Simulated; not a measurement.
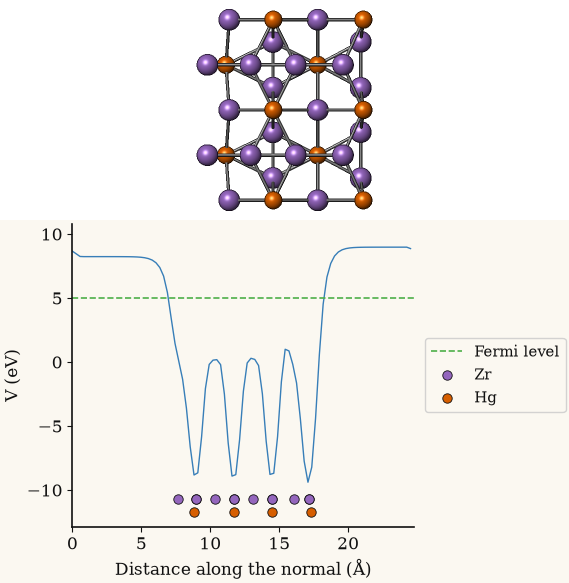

Plane-averaged electrostatic potential energy of an electron across the slab; circles at the bottom mark the heights of the atoms. The structure is drawn too.

Structure: a (100) slab cut from Zr3Hg (Pm-3n), ended by Zr₂Hg above and Zr below, 16 atoms in the cell.

Method: DFT PBE, scalar-relativistic, plane waves, PAW, no spin polarisation, 6×6×1 k mesh, 420 eV cutoff.

> Read off the work function of each face.

The work function is 4.01 eV at the right face and 3.27 eV at the left.

> How thick are slab and vacuum?

The outermost atoms are 9.7 Å apart, which leaves 15.1 Å of vacuum in a cell 24.8 Å high.

Spin-orbit coupling is left out, which matters for Hg.

Cost: the PBE single point behind this (16 atoms in its input) took 6 min of wall time on 4 threads of Arm Neoverse V1, with a peak memory of 4.6 GiB. The host was shared, so the time is rough. The program was a development build.
